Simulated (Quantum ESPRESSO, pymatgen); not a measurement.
# Lattice constants of Ti₂O₃: measured and computed

Ti₂O₃ in the trigonal space group R3̄c; a = 5.126 Å and c = 13.878 Å, as measured (Materials Research Bulletin 11, 1355 (1976)). The cell and the atoms were relaxed at zero pressure with six functionals in Quantum ESPRESSO.

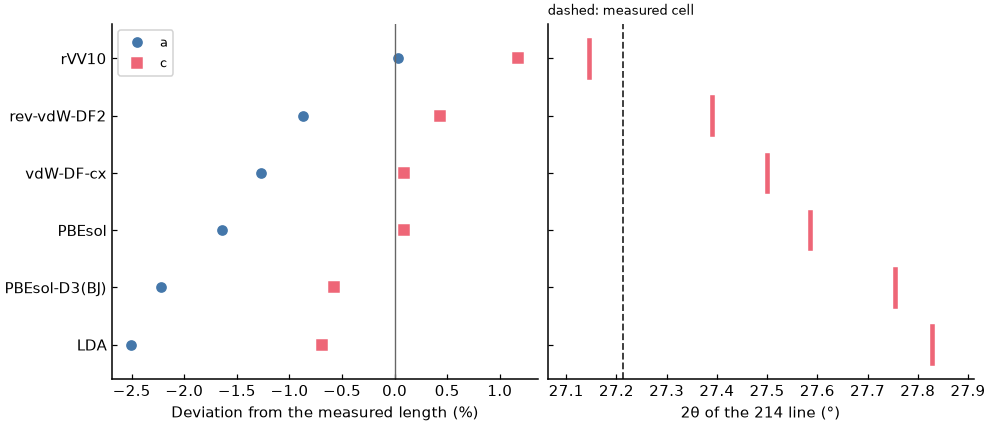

The volume deviates by −5.6 % with LDA, the smallest cell, to +1.2 % with rVV10, the largest. The dispersion correction in PBEsol-D3(BJ) makes the cell's volume 1.8 % smaller than with PBEsol alone. Measured against experiment, every functional gives a larger c/a, by 1.1 % or more. That can be an error that they share or lie with the measured cell, its temperature for one. In a powder pattern that matters: with Mo Kα radiation (0.7107 Å) the (214) line stands at 27.21° for the measured cell and between 27.15° and 27.83° for the computed ones. The computed cells leave out thermal expansion and zero-point motion, which usually make a real cell slightly larger; the temperature of the measurement isn't recorded.

| functional | a (Å) | c (Å) | volume (%) |
| --- | --- | --- | --- |
| measured | 5.126 | 13.878 |  |
| LDA | 4.998 | 13.782 | −5.6 |
| PBEsol-D3(BJ) | 5.012 | 13.797 | −4.9 |
| PBEsol | 5.042 | 13.890 | −3.2 |
| vdW-DF-cx | 5.061 | 13.891 | −2.4 |
| rev-vdW-DF2 | 5.081 | 13.938 | −1.3 |
| rVV10 | 5.128 | 14.041 | +1.2 |

Measured cost of the runs behind these results (Ti2O3), on shared hosts:

| program | run | level | atoms | k-mesh | cutoff | hardware | wall time |
| --- | --- | --- | --- | --- | --- | --- | --- |
| pymatgen | X-ray powder pattern | – | – | – | – | 8 threads of Arm Neoverse V2 | 1.3 s |
| Quantum ESPRESSO's pw.x | cell relaxation | PBEsol | 10 | 6×6×6 | 544.2 eV | 8 MPI ranks of Arm Neoverse V2 | 2.8 min |
| Quantum ESPRESSO's pw.x | cell relaxation | LDA | 10 | 6×6×6 | 544.2 eV | 8 MPI ranks of Arm Neoverse V2 | 2.8 min |
| Quantum ESPRESSO's pw.x | cell relaxation | PBEsol-D3(BJ) | 10 | 6×6×6 | 544.2 eV | 8 MPI ranks of Arm Neoverse V2 | 2.8 min |
| Quantum ESPRESSO's pw.x | cell relaxation | vdW-DF-cx | 10 | 6×6×6 | 544.2 eV | 8 MPI ranks of Arm Neoverse V2 | 3.7 min |
| Quantum ESPRESSO's pw.x | cell relaxation | rVV10 | 10 | 6×6×6 | 544.2 eV | 8 MPI ranks of Arm Neoverse V2 | 3.4 min |
| Quantum ESPRESSO's pw.x | cell relaxation | rev-vdW-DF2 | 10 | 6×6×6 | 544.2 eV | 8 MPI ranks of Arm Neoverse V2 | 3.4 min |

[This study's Quantum ESPRESSO runs used version 7.5.]
